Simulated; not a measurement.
**AlH₄ (doublet): correlated methods under varied settings at distance H2–H3 = 0.766 Å**

What do other methods and options give for AlH₄ (doublet) at this geometry, and how long do they take?

The runs use an electronic-structure code, Gaussian basis; the settings change from run to run.

27 further runs of the same task are left out: 8 for a known fault of the program, 4 for a mislabelled method, 10 that didn't finish, 5 set aside as unsound or not needed.

### Step 1. The geometry

The geometry derives from a PBE0/def2-TZVP stationary point (not a proven minimum). One bond is set to the value named and the two fragments are kept rigid.

5 atoms, charge 0, spin multiplicity 2.

Atoms are counted from 1 here; the program's logs count them from 0.

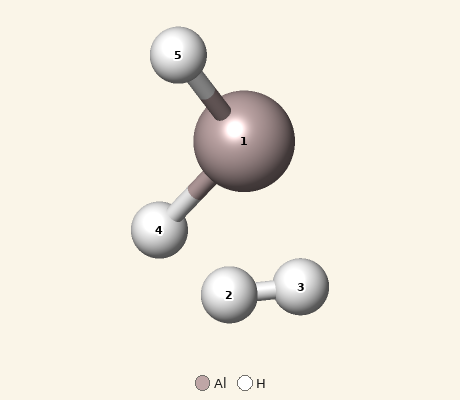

The geometry (aluminium light grey, hydrogen white); atoms are numbered from 1 in the order of the file.

### Step 2. CASSCF(5,3)/6-31G

The input, in.yaml:

```yaml
crystal:
  periodic: [false, false, false]
  atoms:
    - {symbol: Al, position_ang: [-0.059867, 0.000147, -0.132768]}
    - {symbol: H, position_ang: [0.448722, 0.001802, 1.985772]}
    - {symbol: H, position_ang: [-0.317066, -0.008906, 1.956389]}
    - {symbol: H, position_ang: [0.733301, 1.383310, -0.188797]}
    - {symbol: H, position_ang: [0.737612, -1.380129, -0.199290]}
basis:
  gaussian: {orbitals: 6-31G}
magnetization: {spin_polarized: false, initial_magnetization: 1}
correlation: {active_space: {window: {electrons: 5, orbitals: 3}}}
output: {forces: true}
```

On the command line:

```sh
$ dft run in.yaml --threads 1 --pin off --events-out ev --progress --plain --max-ram 2393MiB
```

Standard output:

```text
Functional definition: HF
  name "HF"
  cite "Fock, Z. Phys. 61, 126 (1930) doi:10.1007/BF01340294"
  parent pbe
  exchange = exact_x
  correlation = 0
266 factors; integrals over basis functions are off by at most 1.1e-3 eV
mean field evaluation 1: about -6641.8289 eV, gradient 8.6e0 eV
mean field evaluation 2: about -6641.8309 eV, gradient 8.6e0 eV
mean field evaluation 4: about -6642.4827 eV, gradient 2.6e-1 eV
mean field evaluation 8: about -6642.4837 eV, gradient 1.2e-3 eV
mean field -6642.48366932 eV, -244.1067724105 hartree, gradient 6.6e-6 eV, S^2 0.750000; 0 other end points of the search recorded, 0 dependent functions left out
reference -6642.48366932 eV, -244.1067724105 hartree; 9, 8 occupied and 12, 13 virtual orbitals, 266 factors
state -6642.48366932 eV, -244.1067724105 hartree
the calculation of the forces begins
Total energy: -6642.48366932 eV, -244.1067724105 hartree
Atom 0 at    -0.059867     0.000147    -0.132768 Å, force    -0.240290     0.001387    -0.669026 eV/Å
Atom 1 at     0.448722     0.001802     1.985772 Å, force    -1.016177    -0.015796     0.274948 eV/Å
Atom 2 at    -0.317066    -0.008906     1.956389 Å, force     1.054169     0.013378     0.395373 eV/Å
Atom 3 at     0.733301     1.383310    -0.188797 Å, force     0.101056     0.124554    -0.001065 eV/Å
Atom 4 at     0.737612    -1.380129    -0.199290 Å, force     0.101241    -0.123523    -0.000231 eV/Å
Dipole moment:    -0.146163    -0.000739     0.215070 e Å
```

Run time: 0.24 s. Hardware: 1 thread of Arm Neoverse V1, shared host.

From the report: 3 determinants; active occupations 2.00, 2.00, 1.00. With so small a space the active step adds no correlation: the energy is the mean field's.

### Step 3. BCCD(T) on ROHF/STO-3G

in.yaml, as its differences from that of step 2:

```diff
@@ -9,5 +9,6 @@
 basis:
-  gaussian: {orbitals: 6-31G}
+  gaussian: {orbitals: STO-3G}
 magnetization: {spin_polarized: false, initial_magnetization: 1}
-correlation: {active_space: {window: {electrons: 5, orbitals: 3}}}
+correlation: {method: bccd_t, electrons: valence, diis_vectors: 1}
+accuracy: high
 output: {forces: true}
```

The command is unchanged.

Standard output:

```text
Functional definition: HF
  name "HF"
  cite "Fock, Z. Phys. 61, 126 (1930) doi:10.1007/BF01340294"
  parent pbe
  exchange = exact_x
  correlation = 0
201 factors; integrals over basis functions are off by at most 2.4e-8 eV
mean field evaluation 1: about -6561.6908 eV, gradient 9.6e0 eV
mean field evaluation 2: about -6561.7035 eV, gradient 9.5e0 eV
mean field evaluation 4: about -6562.6849 eV, gradient 6.6e-1 eV
mean field evaluation 8: about -6562.6910 eV, gradient 7.0e-5 eV
mean field -6562.69104993 eV, -241.1744477332 hartree, gradient 5.4e-8 eV, S^2 0.750000; 0 other end points of the search recorded, 0 dependent functions left out
mean field evaluation 16: about -6561.6151 eV, gradient 8.4e0 eV
5 core orbitals not correlated: weight in the atoms' cores, before any rotation towards them, 0.999 or more for the frozen orbitals, at most 0.000 for the correlated occupied ones
reference -6562.69104993 eV, -241.1744477332 hartree; 4, 3 occupied and 4, 5 virtual orbitals, 201 factors
second order -1.03749794 eV of doubles, -0.00653427 eV of singles
cycle   1  -1.40812962 eV  change   -3.6e-1 eV  update   5.2e-2
cycle   2  -1.62114032 eV  change   -2.1e-1 eV  update   2.1e-2
cycle   3  -1.62302077 eV  change   -1.9e-3 eV  update   3.7e-3
cycle   4  -1.62280128 eV  change    2.2e-4 eV  update   2.1e-3
cycle   5  -1.62184720 eV  change    9.5e-4 eV  update   5.9e-4
cycle   6  -1.62120934 eV  change    6.4e-4 eV  update   2.8e-4
cycle   7  -1.62111755 eV  change    9.2e-5 eV  update   9.1e-5
cycle   8  -1.62108624 eV  change    3.1e-5 eV  update   4.6e-5
cycle   9  -1.62108531 eV  change    9.3e-7 eV  update   2.2e-5
cycle  10  -1.62108703 eV  change   -1.7e-6 eV  update   1.2e-5
cycle  11  -1.62108811 eV  change   -1.1e-6 eV  update   6.1e-6
cycle  12  -1.62108866 eV  change   -5.5e-7 eV  update   3.0e-6
cycle  13  -1.62108885 eV  change   -2.0e-7 eV  update   1.5e-6
cycle  14  -1.62108880 eV  change    5.7e-8 eV  update   7.2e-7
cycle  15  -1.62108874 eV  change    5.4e-8 eV  update   3.5e-7
cycle  16  -1.62108872 eV  change    2.0e-8 eV  update   1.8e-7
cycle  17  -1.62108867 eV  change    4.9e-8 eV  update   9.2e-8
cycle  18  -1.62108872 eV  change   -4.3e-8 eV  update   5.1e-8
cycle  19  -1.62108872 eV  change    1.4e-9 eV  update   2.6e-8
cycle  20  -1.62108870 eV  change    1.2e-8 eV  update   1.7e-8
cycle  21  -1.62108837 eV  change    3.4e-7 eV  update   6.9e-8
cycle  22  -1.62108820 eV  change    1.6e-7 eV  update   2.8e-8
cycle  23  -1.62108819 eV  change    8.2e-9 eV  update   8.4e-9
cycle  24  -1.62108820 eV  change   -3.4e-9 eV  update   4.7e-9
cycle  25  -1.62108820 eV  change   -4.3e-9 eV  update   1.6e-9
cycle  26  -1.62108820 eV  change   -1.8e-9 eV  update  6.6e-10
cycle  27  -1.62108820 eV  change  -2.9e-10 eV  update  2.8e-10
perturbative correction -0.01045924 eV, -0.0003843701 hartree
the calculation of the forces begins
Total energy: -6564.32259738 eV, -241.2344059960 hartree
Atom 0 at    -0.059867     0.000147    -0.132768 Å, force     0.630723     0.003797    -1.089675 eV/Å
Atom 1 at     0.448722     0.001802     1.985772 Å, force    -0.803784    -0.013600     0.501896 eV/Å
Atom 2 at    -0.317066    -0.008906     1.956389 Å, force     0.931199     0.011448     0.412069 eV/Å
Atom 3 at     0.733301     1.383310    -0.188797 Å, force    -0.377051    -1.367529     0.081889 eV/Å
Atom 4 at     0.737612    -1.380129    -0.199290 Å, force    -0.381087     1.365884     0.093822 eV/Å
Dipole moment:    -0.296052    -0.000774     0.137158 e Å
```

Run time: 0.36 s. Hardware: 1 thread of Arm Neoverse V1, shared host.

From the report: correlation -1.6315 eV; largest double amplitude 0.06.

### Step 4. MP2 on UHF/6-31G

in.yaml, as its differences from that of step 3:

```diff
@@ -9,6 +9,4 @@
 basis:
-  gaussian: {orbitals: STO-3G}
-magnetization: {spin_polarized: false, initial_magnetization: 1}
-correlation: {method: bccd_t, electrons: valence, diis_vectors: 1}
-accuracy: high
-output: {forces: true}
+  gaussian: {orbitals: 6-31G}
+magnetization: {spin_polarized: true, initial_magnetization: 1}
+correlation: {method: mp2, electrons: outside_noble_gas}
```

The command is unchanged.

Standard output:

```text
Functional definition: HF
  name "HF"
  cite "Fock, Z. Phys. 61, 126 (1930) doi:10.1007/BF01340294"
  parent pbe
  exchange = exact_x
  correlation = 0
266 factors; integrals over basis functions are off by at most 1.1e-3 eV
mean field evaluation 1: about -6641.8184 eV, gradient 6.6e0 eV
mean field evaluation 2: about -6641.8206 eV, gradient 6.6e0 eV
mean field evaluation 4: about -6642.4801 eV, gradient 6.1e-1 eV
mean field evaluation 8: about -6642.4936 eV, gradient 5.3e-3 eV
mean field -6642.49357020 eV, -244.1071362609 hartree, gradient 1.4e-6 eV, S^2 0.751315; 0 other end points of the search recorded, 0 dependent functions left out
5 core orbitals not correlated: weight in the atoms' cores, before any rotation towards them, 1.000 or more for the frozen orbitals, at most 0.000 for the correlated occupied ones
reference -6642.49357020 eV, -244.1071362609 hartree; 4, 3 occupied and 12, 13 virtual orbitals, 266 factors
second order -1.33673018 eV of doubles, -0.00000000 eV of singles
Total energy: -6643.83030038 eV, -244.1562601891 hartree
```

Wall time 0.12 s (1 thread of Arm Neoverse V1, shared host).

From the report: ⟨S²⟩ of the determinant 0.751 (pure doublet: 0.75).

### Step 5. MP2 on UHF/6-31G

in.yaml, as its differences from that of step 4:

```diff
@@ -12 +12,2 @@
 correlation: {method: mp2, electrons: outside_noble_gas}
+output: {forces: true}
```

The command is unchanged.

Standard output:

```text
Functional definition: HF
  name "HF"
  cite "Fock, Z. Phys. 61, 126 (1930) doi:10.1007/BF01340294"
  parent pbe
  exchange = exact_x
  correlation = 0
266 factors; integrals over basis functions are off by at most 1.1e-3 eV
mean field evaluation 1: about -6641.8184 eV, gradient 6.6e0 eV
mean field evaluation 2: about -6641.8206 eV, gradient 6.6e0 eV
mean field evaluation 4: about -6642.4801 eV, gradient 6.1e-1 eV
mean field evaluation 8: about -6642.4936 eV, gradient 5.3e-3 eV
mean field -6642.49357020 eV, -244.1071362609 hartree, gradient 1.4e-6 eV, S^2 0.751315; 0 other end points of the search recorded, 0 dependent functions left out
5 core orbitals not correlated: weight in the atoms' cores, before any rotation towards them, 1.000 or more for the frozen orbitals, at most 0.000 for the correlated occupied ones
reference -6642.49357020 eV, -244.1071362609 hartree; 4, 3 occupied and 12, 13 virtual orbitals, 266 factors
second order -1.33673018 eV of doubles, -0.00000000 eV of singles
the calculation of the forces begins
Total energy: -6643.83030038 eV, -244.1562601891 hartree
Atom 0 at    -0.059867     0.000147    -0.132768 Å, force    -0.333616     0.000805    -0.581467 eV/Å
Atom 1 at     0.448722     0.001802     1.985772 Å, force    -0.650059    -0.010497     0.265070 eV/Å
Atom 2 at    -0.317066    -0.008906     1.956389 Å, force     0.688665     0.008529     0.325859 eV/Å
Atom 3 at     0.733301     1.383310    -0.188797 Å, force     0.147205     0.256815    -0.004469 eV/Å
Atom 4 at     0.737612    -1.380129    -0.199290 Å, force     0.147804    -0.255652    -0.004993 eV/Å
Dipole moment:    -0.123068    -0.000680     0.214179 e Å
```

It took 0.21 s on 1 thread of Arm Neoverse V1, shared host.

From the report: ⟨S²⟩ of the determinant 0.751 (pure doublet: 0.75).

### Step 6. NEVPT4(SD)(3,8)/6-31G

in.yaml, as its differences from that of step 5:

```diff
@@ -10,4 +10,3 @@
   gaussian: {orbitals: 6-31G}
-magnetization: {spin_polarized: true, initial_magnetization: 1}
-correlation: {method: mp2, electrons: outside_noble_gas}
-output: {forces: true}
+magnetization: {spin_polarized: false, initial_magnetization: 1}
+correlation: {method: fic_nevpt4_sd, electrons: valence, active_space: {window: {electrons: 3, orbitals: 8}}}
```

Same command.

Standard output:

```text
Functional definition: HF
  name "HF"
  cite "Fock, Z. Phys. 61, 126 (1930) doi:10.1007/BF01340294"
  parent pbe
  exchange = exact_x
  correlation = 0
266 factors; integrals over basis functions are off by at most 1.1e-3 eV
mean field evaluation 1: about -6641.8289 eV, gradient 8.6e0 eV
mean field evaluation 2: about -6641.8309 eV, gradient 8.6e0 eV
mean field evaluation 4: about -6642.4827 eV, gradient 2.6e-1 eV
mean field evaluation 8: about -6642.4837 eV, gradient 1.2e-3 eV
mean field -6642.48366932 eV, -244.1067724105 hartree, gradient 6.6e-6 eV, S^2 0.750000; 0 other end points of the search recorded, 0 dependent functions left out
reference -6642.48366932 eV, -244.1067724105 hartree; 9, 8 occupied and 12, 13 virtual orbitals, 266 factors
state -6643.19739725 eV, -244.1330014282 hartree
state -6643.19739725 eV, -244.1330014282 hartree; corrected -6644.37285620 eV, -244.1761987476 hartree
state -6643.05183708 eV, -244.1276521905 hartree
state -6643.05183708 eV, -244.1276521905 hartree; corrected -6644.37510957 eV, -244.1762815574 hartree
state -6643.05183708 eV, -244.1276521905 hartree; corrected -6644.37510957 eV, -244.1762815574 hartree
WARN: the results are in doubt because another end's mean lies 0.146 eV lower, and its corrected mean 0.002 eV higher
Total energy: -6644.37510957 eV, -244.1762815574 hartree
In doubt: another end's mean lies 0.146 eV lower, and its corrected mean 0.002 eV higher
```

It took 2.5 s on 1 thread of Arm Neoverse V1, shared host; peak memory 0.25 GiB.

From the report: 224 determinants; active occupations 1.97, 1.00, 0.02, 0.00, 0.00, 0.00, 0.00, 0.00. Mind the lines of doubt at the end of the log.

### Step 7. BCCD(T) on UHF/STO-3G

in.yaml, as its differences from that of step 6:

```diff
@@ -9,4 +9,5 @@
 basis:
-  gaussian: {orbitals: 6-31G}
-magnetization: {spin_polarized: false, initial_magnetization: 1}
-correlation: {method: fic_nevpt4_sd, electrons: valence, active_space: {window: {electrons: 3, orbitals: 8}}}
+  gaussian: {orbitals: STO-3G}
+magnetization: {spin_polarized: true, initial_magnetization: 1}
+correlation: {method: bccd_t, electrons: outside_noble_gas}
+output: {forces: true}
```

Launched as before.

Standard output:

```text
Functional definition: HF
  name "HF"
  cite "Fock, Z. Phys. 61, 126 (1930) doi:10.1007/BF01340294"
  parent pbe
  exchange = exact_x
  correlation = 0
142 factors; integrals over basis functions are off by at most 4.2e-5 eV
mean field evaluation 1: about -6561.6175 eV, gradient 8.4e0 eV
mean field evaluation 2: about -6561.6263 eV, gradient 8.3e0 eV
mean field evaluation 4: about -6562.6781 eV, gradient 1.0e0 eV
mean field evaluation 8: about -6562.7068 eV, gradient 2.5e-2 eV
mean field evaluation 16: about -6562.6998 eV, gradient 4.1e-1 eV
mean field -6562.70683171 eV, -241.1750277030 hartree, gradient 9.2e-7 eV, S^2 0.752878; 0 other end points of the search recorded, 0 dependent functions left out
5 core orbitals not correlated: weight in the atoms' cores, before any rotation towards them, 0.999 or more for the frozen orbitals, at most 0.000 for the correlated occupied ones
reference -6562.70683171 eV, -241.1750277030 hartree; 4, 3 occupied and 4, 5 virtual orbitals, 142 factors
second order -1.03220632 eV of doubles, -0.00000000 eV of singles
cycle   1  -1.39157374 eV  change   -3.6e-1 eV  update   5.2e-2
cycle   2  -1.60578146 eV  change   -2.1e-1 eV  update   2.1e-2
cycle   3  -1.60466151 eV  change    1.1e-3 eV  update   3.2e-3
cycle   4  -1.60591122 eV  change   -1.2e-3 eV  update   9.7e-4
cycle   5  -1.60565151 eV  change    2.6e-4 eV  update   3.6e-4
cycle   6  -1.60556075 eV  change    9.1e-5 eV  update   1.5e-4
cycle   7  -1.60565422 eV  change   -9.3e-5 eV  update   4.7e-5
cycle   8  -1.60564619 eV  change    8.0e-6 eV  update   1.7e-5
cycle   9  -1.60563848 eV  change    7.7e-6 eV  update   7.0e-6
cycle  10  -1.60564119 eV  change   -2.7e-6 eV  update   2.0e-6
perturbative correction -0.01045794 eV, -0.0003843221 hartree
the calculation of the forces begins
Total energy: -6564.32293084 eV, -241.2344182506 hartree
Atom 0 at    -0.059867     0.000147    -0.132768 Å, force     0.630545     0.003797    -1.089689 eV/Å
Atom 1 at     0.448722     0.001802     1.985772 Å, force    -0.803823    -0.013601     0.501874 eV/Å
Atom 2 at    -0.317066    -0.008906     1.956389 Å, force     0.931224     0.011449     0.412116 eV/Å
Atom 3 at     0.733301     1.383310    -0.188797 Å, force    -0.376955    -1.367489     0.081883 eV/Å
Atom 4 at     0.737612    -1.380129    -0.199290 Å, force    -0.380991     1.365843     0.093816 eV/Å
Dipole moment:    -0.296075    -0.000774     0.137156 e Å
```

Run time: 0.3 s. Hardware: 1 thread of Arm Neoverse V1, shared host.

From the report: ⟨S²⟩ of the determinant 0.753 (pure doublet: 0.75); correlation -1.6161 eV; largest double amplitude 0.06.

### Step 8. CCSD/STO-3G

in.yaml, as its differences from that of step 7:

```diff
@@ -11,3 +11,3 @@
 magnetization: {spin_polarized: true, initial_magnetization: 1}
-correlation: {method: bccd_t, electrons: outside_noble_gas}
-output: {forces: true}
+hamiltonian: {xc: {name: r2SCAN}}
+correlation: {method: ccsd, electrons: all}
```

Same command.

Standard output:

```text
Functional definition: r2SCAN
  name "r2SCAN"
  cite "Furness, Kaplan, Ning, Perdew & Sun, J. Phys. Chem. Lett. 11, 8208 (2020) doi:10.1021/acs.jpclett.0c02405"
  cite "Furness, Kaplan, Ning, Perdew & Sun, J. Phys. Chem. Lett. 11, 9248 (2020) doi:10.1021/acs.jpclett.0c03077"
  parent r2scan
  parameter k0 = 0.174
  parameter k1 = 0.065
  parameter a1 = 4.9479
  exchange = r2scan_x(k0 = k0, k1 = k1, a1 = a1)
  correlation = r2scan_c
142 factors; integrals over basis functions are off by at most 4.2e-5 eV
mean field evaluation 1: about -6576.0547 eV, gradient 1.2e1 eV
mean field evaluation 2: about -6576.0331 eV, gradient 1.2e1 eV
mean field evaluation 4: about -6577.1310 eV, gradient 2.4e-1 eV
mean field evaluation 8: about -6577.1308 eV, gradient 1.3e-2 eV
mean field evaluation 16: about -6577.1308 eV, gradient 7.5e-6 eV
mean field -6577.13077612 eV, -241.7050978832 hartree, gradient 7.5e-6 eV, S^2 0.750922; 0 other end points of the search recorded, 0 dependent functions left out
reference -6562.52705854 eV, -241.1684211608 hartree; 9, 8 occupied and 4, 5 virtual orbitals, 142 factors
second order -1.29476235 eV of doubles, -0.14189116 eV of singles
cycle   1  -1.76241036 eV  change   -3.3e-1 eV  update   5.0e-2
cycle   2  -1.96059808 eV  change   -2.0e-1 eV  update   2.0e-2
cycle   3  -1.96567619 eV  change   -5.1e-3 eV  update   2.7e-3
cycle   4  -1.96659947 eV  change   -9.2e-4 eV  update   9.1e-4
cycle   5  -1.96645687 eV  change    1.4e-4 eV  update   3.1e-4
cycle   6  -1.96644402 eV  change    1.3e-5 eV  update   1.2e-4
cycle   7  -1.96646951 eV  change   -2.5e-5 eV  update   4.2e-5
cycle   8  -1.96646959 eV  change   -7.9e-8 eV  update   1.4e-5
Total energy: -6564.49352813 eV, -241.2406875854 hartree
```

Wall time 1.3 s (1 thread of Arm Neoverse V1, shared host).

From the report: ⟨S²⟩ of the determinant 0.751 (pure doublet: 0.75); correlation -1.9665 eV; T1 0.012; largest double amplitude 0.06. The orbitals are Kohn-Sham ones, so correlation energy and T1 don't compare with those on Hartree-Fock orbitals.

[end of part 1 of 2]
